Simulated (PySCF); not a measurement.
# triplet H2S at 3 levels

Aim: a comparison of 3 runs (U-r2SCAN/SBKJC, UPBE0/SBKJC, UCCSDT/SBKJC) of triplet H2S. The job is set up through a Python script.

Program for the calculation: PySCF 2.14.0.

8 further runs of the same task are left out: 8 set aside as unsound or not needed.

**What is known from experiment.**

For the gas, Raman spectroscopy puts the symmetric stretch ν₁ at 2602 cm⁻¹ at room temperature, in a natural fluid inclusion that also holds CH₄, CO₂ and N₂ [3]. Infrared absorption of H₂S diluted in SF₆ has its characteristic peak at 2625 cm⁻¹ [2]. The first is assigned to ν₁ but lies roughly 10 cm⁻¹ below the value of the isolated molecule, as expected for a dense gas mixture. The second is a maximum within the rotational structure, not a band origin, and does not separate the symmetric from the antisymmetric stretch.

In ice at 10 K, H₂S formed from SO₂ and H atoms absorbs at 2559 cm⁻¹ [1]. A small band at 1860 cm⁻¹ in the deuterium experiment is assigned to the D–S stretch of solid D₂S [1]. Both belong to molecules with neighbours, which lower the stretching frequency, so the gas values suit a free-molecule calculation better. Harmonic S–H frequencies should be expected roughly 4% above the measured fundamentals.

Photofragment excitation of jet-cooled H₂S in argon gives a single rovibronic line, 0₀₀–1₁₀ (upper–lower), at 71877.7 cm⁻¹, and a feature dominated by 1₁₀–0₀₀ at 71916.5 cm⁻¹ [4]. The rotationless band origin lies between them. These lines test energy differences between specific levels, not a vertical excitation energy.

Sources

[1] "Chemical pathways of SO2 with hydrogen atoms on interstellar ice analogues" (2024, arXiv:2411.09129)
[2] "Electrochemical and Infrared Absorption Spectroscopy Detection of SF6 Decomposition Products" (2017, doi:10.3390/s17112627)
[3] "Phase transitions in natural C-O-H-N-S fluid inclusions - implications for gas mixtures and the behavior of solid H2S at low temperatures" (2021, doi:10.1038/s41467-021-27269-6)
[4] "Rotational and nuclear-spin level dependent photodissociation dynamics of H2S" (2021, doi:10.1038/s41467-021-24782-6)

The runs below aren't set against these values.

**1. The structure to begin with**

H2S has 3 atoms, charge 0, and is taken as a triplet. SMILES of the parent species: `S`. The shape is that of a PBE0-D4/def2-TZVP optimisation. That shape belongs to the parent species and isn't relaxed for this state.

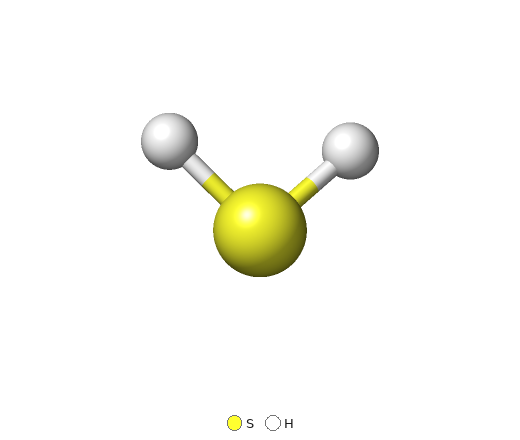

The structure, seen from a chosen angle (sulfur yellow, hydrogen white).

**2. A single-point energy at U-r2SCAN/SBKJC (core potential) (run 1)**

Contents of job.py:

```python
from pyscf import gto, dft

molecule = gto.M(
    atom='''
S      0.936359    -0.530257     0.460904
H      0.185004     1.885380     0.306892
H     -1.121363    -1.355123    -0.767796
''',
    basis='sbkjc',
    unit='bohr',
    max_memory=1860,
    ecp={'S': 'sbkjc'},
    spin=2,
    verbose=3,
)

mf = dft.UKS(molecule, xc='r2scan')
mf.conv_tol = 1e-10
mf.grids.level = 5
mf.kernel()
if not mf.converged:
    mf = mf.newton().run(mf.mo_coeff, mf.mo_occ)

etot = mf.e_tot
print('E = %.10f Eh' % etot)
```

On the command line:

```sh
$ OMP_NUM_THREADS=1 python job.py
```

What it wrote:

```text
WARN: HOMO 0.104523599423517 >= LUMO -0.132162693019236

WARN: HOMO -0.0617307033630994 >= LUMO -0.331466091116393

WARN: HOMO -0.0227484977873983 >= LUMO -0.223915934013218

WARN: HOMO -0.0204963200886313 >= LUMO -0.221203982857756

WARN: HOMO -0.0212297230013746 >= LUMO -0.221258402927023

WARN: HOMO -0.0211873358803185 >= LUMO -0.221208929056853

WARN: HOMO -0.0211878481720391 >= LUMO -0.221211110008022

WARN: HOMO -0.0211897621125517 >= LUMO -0.221214602230894

WARN: HOMO -0.021190034956087 >= LUMO -0.221214673058202

WARN: HOMO -0.0211901492253452 >= LUMO -0.221214835240427

converged SCF energy = -11.0673667598112  <S^2> = 2.0029772  2S+1 = 3.0019841
E = -11.0673667598 Eh
```

Run time: 2.8 s. Hardware: 1 thread of Arm Neoverse V1, shared host; peak memory 0.17 GiB.

**3. A single-point energy at UPBE0/SBKJC (core potential) (run 2)**

Contents of input.py:

```python
from pyscf import gto, dft

mol = gto.Mole()
mol.atom = [
    ('S', (0.495500, -0.280600, 0.243900)),
    ('H', (0.097900, 0.997700, 0.162400)),
    ('H', (-0.593400, -0.717100, -0.406300)),
]
mol.spin = 2
mol.basis = 'sbkjc'
mol.verbose = 3
mol.charge = 0
mol.max_memory = 1860
mol.ecp = {'S': 'sbkjc'}
mol.build()

calc0 = dft.UKS(mol, xc='pbe0')
calc0.grids.level = 5
calc0.conv_tol = 1e-10
calc0.kernel()
if not calc0.converged:
    calc0 = calc0.newton().run(calc0.mo_coeff, calc0.mo_occ)

e_tot = calc0.e_tot
print('E(%s) = %.9f' % ('PBE0', e_tot))
```

On the command line:

```sh
$ OMP_NUM_THREADS=1 python input.py
```

What it wrote:

```text
WARN: HOMO 0.10599971157064 >= LUMO -0.147340549285573

WARN: HOMO -0.0976531335180078 >= LUMO -0.313939779227634

WARN: HOMO -0.0516907243900104 >= LUMO -0.201971584336661

WARN: HOMO -0.0487546176977202 >= LUMO -0.197962472611155

WARN: HOMO -0.0490781632659314 >= LUMO -0.197345455345899

WARN: HOMO -0.0490215173857523 >= LUMO -0.197285749076712

WARN: HOMO -0.0490267069075118 >= LUMO -0.197284827406037

WARN: HOMO -0.0490272372038866 >= LUMO -0.197285486906969

WARN: HOMO -0.0490273905519861 >= LUMO -0.197285590610736

converged SCF energy = -11.0594412809616  <S^2> = 2.0030622  2S+1 = 3.0020408
E(PBE0) = -11.059441281
```

Run time: 1.8 s. Hardware: 1 thread of Arm Neoverse V1, shared host; peak memory 0.16 GiB.

**4. The energy at UCCSDT/SBKJC (core potential) (run 3)**

Contents of job.py:

```python
from pyscf import gto, cc

molecule = gto.Mole()
molecule.atom = '''
S    0.495500  -0.280600   0.243900
H    0.097900   0.997700   0.162400
H   -0.593400  -0.717100  -0.406300
'''
molecule.spin = 2
molecule.verbose = 3
molecule.basis = 'sbkjc'
molecule.max_memory = 1860
molecule.ecp = {'S': 'sbkjc'}
molecule.build()

mf = molecule.UHF()
mf.conv_tol = 1e-10
mf.kernel()
if not mf.converged:
    mf = mf.newton().run(mf.mo_coeff, mf.mo_occ)

mycc = cc.CCSDT(mf)
mycc.kernel()
energy = mycc.e_tot
print('E = %.10f Eh' % energy)
```

On the command line:

```sh
$ OMP_NUM_THREADS=1 python job.py
```

What it wrote:

```text
WARN: HOMO 0.195603105898638 >= LUMO -0.170438608364092

converged SCF energy = -10.817690780925  <S^2> = 2.0129966  2S+1 = 3.0086519
_make_eris_incore_UCCSDT

WARN: A large `blksize_v_aaa` is being used, which may cause large memory consumption
      for storing contraction intermediates. If memory is sufficient, consider using
      `pyscf.cc.uccsdt_highm.UCCSDT` instead.

WARN: A large `blksize_v_aab` is being used, which may cause large memory consumption
      for storing contraction intermediates. If memory is sufficient, consider using
      `pyscf.cc.uccsdt_highm.UCCSDT` instead.

UCCSDT converged
E(UCCSDT) = -10.87093626135358   E_corr = -0.05324548042858951
E_corr(same-spin) = -0.0046735591700384
E_corr(oppo-spin) = -0.0485719212585511
E = -10.8709362614 Eh
```

Run time: 1.6 s. Hardware: 1 thread of Arm Neoverse V1, shared host; peak memory 0.12 GiB.

**5. All runs side by side**

| run | level | integration grid | frozen core orbitals | energy (Eh) | dipole moment (D) of the reference | HOMO energy (eV) | ⟨S²⟩ | wall time |
| --- | --- | --- | --- | --- | --- | --- | --- | --- |
| 1 | U-r2SCAN/SBKJC (core potential) | 5 | – | -11.067367 | 1.34 | -0.58 | 2.003 | 2.8 s |
| 2 | UPBE0/SBKJC (core potential) | 5 | – | -11.059441 | 1.35 | -1.33 | 2.003 | 1.8 s |
| 3 | UCCSDT/SBKJC (core potential) | – | 0 | -10.870936 | 1.30 | -3.59 | 2.013 | 1.6 s |

**6. Outcome**

```
                                                         quantity         value
                                              run 3: total energy  -10.87094 Eh
                      run 3: dipole moment (Hartree–Fock density)        1.30 D
run 3: HOMO energy (Hartree–Fock orbitals) (highest over α and β)      -3.59 eV
 run 3: LUMO energy (Hartree–Fock orbitals) (lowest over α and β)      -0.86 eV
                                        run 3: correlation energy     -53.2 mEh
                         run 3: ⟨S²⟩ of the reference determinant         2.013
                                             run 3: T1 diagnostic         0.009
```

In words: Totals of different functionals can't be ranked against each other. All runs together took 6.1 s, the longest 2.8 s.
